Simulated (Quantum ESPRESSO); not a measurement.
# Co: 7 runs along one coordinate

System: Co (P-3m1, 2 atoms in the cell).
Method: Kohn-Sham DFT of a periodic cell, PBEsol, GBRV 1.5 PBEsol, spin-polarised (Quantum ESPRESSO 7.5).

The 7 runs differ only in the geometry, by an even scaling of the cell at fixed fractional positions. The structure derives from a Materials Project entry.

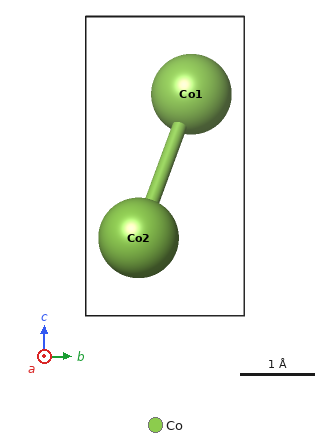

Figure 1. The structure of run 4 (ball-and-stick view of the cell of the calculation, along the a axis; atoms are numbered from 1 in the order of the input). An atom can appear more than once, as a periodic image.

## Input of run 4
```
&CONTROL
  calculation = 'scf'
  prefix = 'pwscf'
  outdir = './tmp'
  pseudo_dir = './pseudo'
  tstress = .true.
  disk_io = 'nowf'
/
&SYSTEM
  ibrav = 0
  nat = 2
  ntyp = 1
  ecutwfc = 56
  ecutrho = 448
  nbnd = 28
  occupations = 'smearing'
  smearing = 'fd'
  degauss = 0.00367493
  nspin = 2
  starting_magnetization(1) = 0.1176
/
&ELECTRONS
  conv_thr = 4d-10
  electron_maxstep = 120
  mixing_beta = 0.3
/
ATOMIC_SPECIES
Co    58.9332 co_pbesol_v1.2.uspp.F.UPF
CELL_PARAMETERS angstrom
   2.4873648738    0.0000000000    0.0000000000
  -1.2436824369    2.1541211692    0.0000000000
   0.0000000000    0.0000000000    4.0632895034
ATOMIC_POSITIONS crystal
Co     0.3333333333    0.6666666667    0.7401390000
Co     0.6666666667    0.3333333333    0.2598610000
K_POINTS automatic
12 12 7 0 0 0
```

Command:
```bash
OMP_NUM_THREADS=1 mpirun -n 2 pw.x -nk 2 -in pw.in > pw.out
```

Run 6 differs from it as follows:
```diff
-   2.4873648738    0.0000000000    0.0000000000
-  -1.2436824369    2.1541211692    0.0000000000
-   0.0000000000    0.0000000000    4.0632895034
+   2.5200971126    0.0000000000    0.0000000000
+  -1.2600485563    2.1824681195    0.0000000000
+   0.0000000000    0.0000000000    4.1167599708
```

## Results, with one run withheld

| run | volume per atom (Å³) | free energy per atom, from the lowest run given (meV) | pressure (GPa) |
| --- | --- | --- | --- |
| 1 | 10.233 | 3.24 | 4.88 |
| 2 | 10.450 | 0.00 | −0.31 |
| 3 | 10.668 | 3.43 | −4.94 |
| 4 | 10.886 | 12.84 | −9.12 |
| 5 | 11.103 | 27.63 | −12.88 |
| 6 | 11.321 | ? | ? |
| 7 | 11.539 | 71.04 | −19.05 |

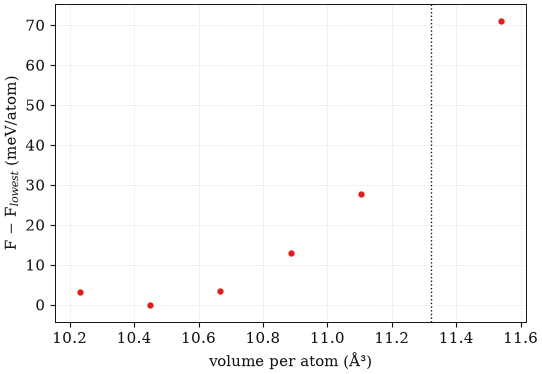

Figure 2. Free energy per atom of the runs given; the dotted line marks run 6.

Estimate the energy of run 6 from the others.

A cubic polynomial in V^(−2/3) (the Birch–Murnaghan form), fitted to the 6 runs given, misses them by at most 0.03 meV per atom. With x = V^(−2/3) − 0.20468 Å⁻², it reads F = 8.4292 − 3646.8 x + 3.9168e+05 x² + 4.2731e+05 x³ (meV per atom). At run 6 it gives 47.19 meV per atom, and the run itself gives 47.22. The slope of the fit gives a pressure −dF/dV of −16.02 GPa there, and the run prints −16.16 GPa. The two needn't agree exactly: the fit is approximate, and the printed stress is taken on a finite basis. The fit has its minimum at 10.443 Å³ per atom, where V d²F/dV² gives 238 GPa. Cell shape and fractional positions are held, so this is the stiffness under even scaling; the relaxed bulk modulus wasn't computed.

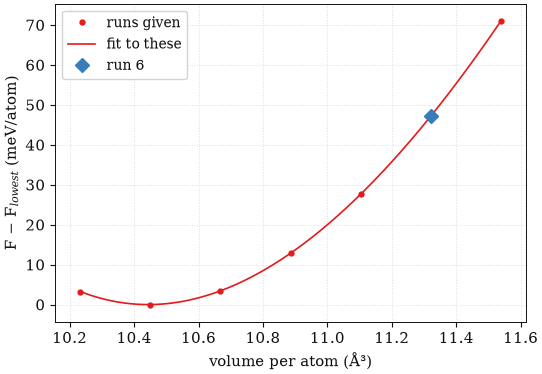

Figure 3. The fit and the withheld run.

## Some lines of the output (run 6)
```
[...]
     total energy              =    -596.53934390 Ry
     total energy              =    -596.54001093 Ry
     total energy              =    -596.54020148 Ry
     total energy              =    -596.54023868 Ry
     total energy              =    -596.54026029 Ry
     total energy              =    -596.54026155 Ry
     total energy              =    -596.54026193 Ry
     total energy              =    -596.54026195 Ry
     total energy              =    -596.54026196 Ry
     the Fermi energy is    17.4136 ev
!    total energy              =    -596.54026197 Ry
     The total energy is F=E-TS. E is the sum of the following terms:
     Computing stress (Cartesian axis) and pressure
          total   stress  (Ry/bohr**3)                   (kbar)     P=     -161.59
```

Cost: 7 timed runs behind this (PBEsol single point; inputs of 2 atoms) took 23 to 28 s of wall time each (median 24 s), on 2 MPI ranks of AMD EPYC 9R45 (Zen 5). The hosts were shared with other jobs, which can slow a run.
